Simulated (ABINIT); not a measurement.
# Quasiparticle gap of HgS (Cinnabar) in ABINIT, part 3 of 3

Wanted: ground state, empty states, screening and self-energy for HgS (Cinnabar).

ABINIT 10.8.3; PBE and many-body steps on it, plane waves. Known limits of the many-body steps: not at the basis limit; no spin-orbit coupling; coarse k mesh.

So far. Step 4 (Empty states on the mesh, 3×3×2 mesh, 311 bands): On this mesh the gap is 1.441 eV. Step 5 (Screening, 3×3×2 mesh, 303 bands, screening to 130.6 eV): Local fields lower ε∞ by 14 %. On a Γ-centred mesh this coarse the value itself is usually too large, while a short band sum pulls it down.

### Step 6. Self-energy, 3×3×2 mesh, 303 bands, screening to 130.6 eV

The self-energy is evaluated for the states that the input lists, and the levels follow from it, in one-shot runs by the linearised quasiparticle equation.

This step: G0W0 on PBE, plane waves, norm-conserving pseudopotentials.

Contents of run.abi:

```
acell 3*1.0 Angstrom
rprim 
  4.145000000008 -0.000000000002 0.000000000000
  -2.072500000002 3.589675298694 0.000000000000
  0.000000000000 0.000000000000 9.496000000000
ntypat 2
znucl 80 16
natom 6
typat 1 1 1 2 2 2
xred 
  0.719800000000 0.000000000000 0.666666666667
  0.000000000000 0.719800000000 0.333333333333
  0.280200000000 0.280200000000 0.000000000000
  0.488900000000 0.000000000000 0.166666666667
  0.000000000000 0.488900000000 0.833333333333
  0.511100000000 0.511100000000 0.500000000000
pp_dirpath "pseudos"
pseudos "Hg.upf, S.upf"
ecut 29
ngkpt 3 3 2
nshiftk 1
shiftk 0 0 0
kptopt 1
chksymbreak 0
istwfk *1
occopt 1
irdwfk 1
optdriver 4
nband 303
gwcalctyp 0
ecutsigx 29
symsigma 1
nkptgw 1
kptgw 
  0.0000000000 0.0000000000 0.0000000000
bdgw 
  38 42
ecuteps 4.8
irdscr 1
ppmodel 1
indata_prefix "in"
outdata_prefix "out"
tmpdata_prefix "tmp"
```

Launch:

```
OMP_NUM_THREADS=1 mpirun -n 16 abinit run.abi > log
```

Numbers of over 12 decimals in the logs are rounded to 6 here.

Log:

```text
.Version 10.8.3 of ABINIT. v10.8.2 released Aug 2026.

 Symmetries : space group P3_2 2 1 (#154); Bravais hP (primitive hexag.)
[... echo of the input left out ...]
== DATASET  1 ==================================================================
-   mpi_nproc: 16, omp_nthreads: 1 (-1 if OMP is not activated)

--- !DatasetInfo
iteration_state: {dtset: 1, }
dimensions: {natom: 6, nkpt: 6, mband: 303, nsppol: 1, nspinor: 1, nspden: 1, mpw: 7195, }
cutoff_energies: {ecut:  29.0, pawecutdg:  -1.0, }
electrons: {nelect:   7.80000000E+01, charge:   0.00000000E+00, occopt:   1.00000000E+00, tsmear:   1.00000000E-02, }

 SIGMA: Calculation of the GW corrections

 Based on a program developped by R.W. Godby, V. Olevano, G. Onida, and L. Reining.
 Incorporated in ABINIT by V. Olevano, G.-M. Rignanese, and M. Torrent.
.Using double precision arithmetic ; gwpc =  8

[... cell and pseudopotentials left out ...]
--------------------------------------------------------------------------------

 ==== K-mesh for the wavefunctions ====
 Number of points in the irreducible wedge :     6
[... list of points left out ...]
 Together with  6 symmetry operations and time-reversal symmetry
 yields    18 points in the full Brillouin Zone.

 ==== Q-mesh for screening function ====
 Number of points in the irreducible wedge :     6
[... list of points left out ...]
 Together with  6 symmetry operations and time-reversal symmetry
 yields    18 points in the full Brillouin Zone.

 vcoul_init : cutoff-mode = AUXILIARY_FUNCTION
 q-points for optical limit:   1
     1)      0.000010    0.000020    0.000030
 setmesh: FFT mesh size selected  =    36x   36x   90
          total number of points  =       116640

 Number of electrons calculated from density =   78.0000; Expected =   78.0000
 average of density, n =  0.081805
 r_s =    1.4290
 omega_plasma =   27.5895 [eV]

 === KS Band Gaps ===
  >>>> For spin  1
   Minimum direct gap =   1.4408 [eV], located at k-point      :   0.0000  0.0000  0.0000
   Fundamental gap    =   1.4408 [eV], Top of valence bands at :   0.0000  0.0000  0.0000
                                       Bottom of conduction at :   0.0000  0.0000  0.0000
 SIGMA fundamental parameters:
 PLASMON POLE MODEL  1
 number of plane-waves for SigmaX                 7195
 number of plane-waves for SigmaC and W            473
 number of plane-waves for wavefunctions          7195
 number of bands                                   303
 number of independent spin polarizations            1
 number of spinorial components                      1
 number of k-points in IBZ                           6
 number of q-points in IBZ                           6
 number of symmetry operations                       6
 number of k-points in BZ                           18
 number of q-points in BZ                           18
 number of frequencies for dSigma/dE                 9
 frequency step for dSigma/dE [eV]                0.25
 number of omega for Sigma on real axis              0
 max omega for Sigma on real axis  [eV]           0.00
 zcut for avoiding poles [eV]                     0.10

 EPSILON^-1 parameters (SCR file):
 dimension of the eps^-1 matrix on file            473
 dimension of the eps^-1 matrix used               473
 number of plane-waves for wavefunctions          7195
 number of bands                                   303
 number of q-points in IBZ                           6
 number of frequencies                               2
 number of real frequencies                          1
 number of imag frequencies                          1

 matrix elements of self-energy operator (all in [eV])

 Perturbative Calculation

--- !SelfEnergy_ee
iteration_state: {dtset: 1, }
kpoint     : [   0.000,    0.000,    0.000, ]
spin       : 1
KS_gap     :    1.441
QP_gap     :    2.304
Delta_QP_KS:    0.864
data: !SigmaeeData |
     Band     E0 <VxcDFT>   SigX SigC(E0)      Z dSigC/dE  Sig(E)    E-E0       E
       38   5.528 -14.925 -17.528   2.096   0.789  -0.268 -15.325  -0.400   5.128
       39   5.528 -14.925 -17.528   2.096   0.789  -0.268 -15.325  -0.400   5.128
       40   6.969 -14.971 -11.802  -2.593   0.805  -0.242 -14.507   0.464   7.433
       41   8.914 -11.785  -7.668  -3.662   0.818  -0.223 -11.413   0.372   9.286
       42   8.914 -11.785  -7.668  -3.662   0.818  -0.223 -11.413   0.372   9.286

== END DATASET(S) ==============================================================
================================================================================

 -outvars: echo values of variables after computation  --------
           etotal      0.0000000000E+00
            nband         303
             nkpt           6
          spgroup         154
 [... the other variables as echoed above ...]

 Calculation completed.
```

Wall time 20 s (16 MPI ranks of Arm Neoverse N1, shared host); peak memory 4.3 GiB.

This step gave:

```yaml
g0w0_gap_on_the_points_computed: 2.305 eV
starting_gap_on_the_mesh: 1.441 eV
k_of_the_valence_top: 0, 0, 0
k_of_the_conduction_bottom: 0, 0, 0
z_at_the_valence_top: 0.789
z_at_the_conduction_bottom: 0.805
least_direct_g0w0_gap_on_the_computed_points: 2.305 eV
```

The gap on the mesh goes from 1.44 eV to 2.30 eV, a correction of +0.86 eV.

Limits: finite bands, cutoff and mesh; no spin-orbit coupling; coarse k mesh. v1 is the top filled band, c1 the lowest empty one. The levels before and after the correction (eV, zero at the valence-band top of each column):

```tsv
	conduction bottom	valence top
Kohn-Sham	1.44	0.00
G0W0	2.31	0.00
```

```tsv
	level	energy (eV)
Kohn-Sham	Γ v2-v1	0.000
Kohn-Sham	Γ c1	1.441
Kohn-Sham	Γ c2-c3	3.386
G0W0	Γ v2-v1	0.000
G0W0	Γ c1	2.305
G0W0	Γ c2-c3	4.158
```

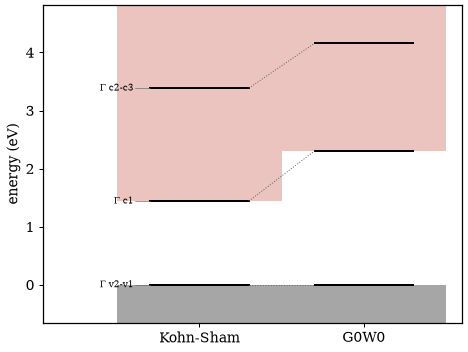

Levels before and after the correction. Shaded: valence and conduction bands.

### Step 7. Where the time went

Times are wall times on 16 MPI ranks of Arm Neoverse N1, shared host. The host was busy with other work, so they are no guide to cost.

```tsv
step	time	share	memory (GiB)
ground state	45 s	6 %	1.5
bands along the symmetry lines	90 s	13 %	1.5
empty states on the mesh	4.5 min	38 %	31
screening	4.6 min	40 %	7.3
self-energy	20 s	3 %	4.3
```

### Step 8. Summary of results

- PBE gap: 1.41 eV, indirect (only 34 meV under the direct gap)
- G0W0 gap on the mesh: 2.30 eV
- G0W0 gap over the zone (rigid shift): 2.27 eV
- GW settings: 3×3×2 mesh, 303 bands, screening to 130.6 eV, Godby-Needs plasmon pole
- known limits: not at the basis limit; no spin-orbit coupling; coarse k mesh

In words: G0W0 moves the gap on the mesh from 1.44 eV to 2.30 eV (+0.86 eV), with Z of 0.79 and 0.81 at the edges. The mesh misses the band edges by 0.03 eV in all; a rigid shift gives 2.27 eV for the zone. Local fields lower the RPA ε∞ on this mesh from 9.91 to 8.53; a Γ-centred mesh this coarse tends to raise both, most where the direct gap is narrow, while a short band sum lowers them. Only 1 of the mesh's irreducible points was corrected, so a valley elsewhere could overtake. Bands and cutoff are finite, so the gap is not at the basis limit. The miss can reach some tenths of an eV and take either sign; the mesh is an error of its own. In the G0W0 run levels were corrected at 1 k point alone, so a gap called «on the mesh» is the least over those, and an edge elsewhere would be missed. The 3×3×2 mesh is coarse for this cell, which bears on the long-range parts of exchange and screening. The many-body steps are scalar-relativistic: spin-orbit coupling is not in them.

[Paths, hosts, dates, memory and timing lines, banners, echoed tables and standing remarks are left out of the program output.]

[Logs are printed without paths, hosts, clocks, repeated set-up lines and the standing remarks that a program may print on its own settings, such as how far it seeks lower states.]

[Runs of the session that timed out or met a known fault of the program may be left out.]

[Hosts, paths, dates, database ids (printed as entryN), source tags and the programs' standing remarks are cut or masked in the printed files.]

[G0W0 gaps are taken among the corrected bands and points alone; a level outside them can change the order at an edge.]

[Where the unnamed code stands beside ABINIT at settings called matched, ABINIT's density can come from a denser mesh and the files from another edition; pairs whose starting gaps differed by over 0.03 eV were left out, so agreement reads better than it is.]
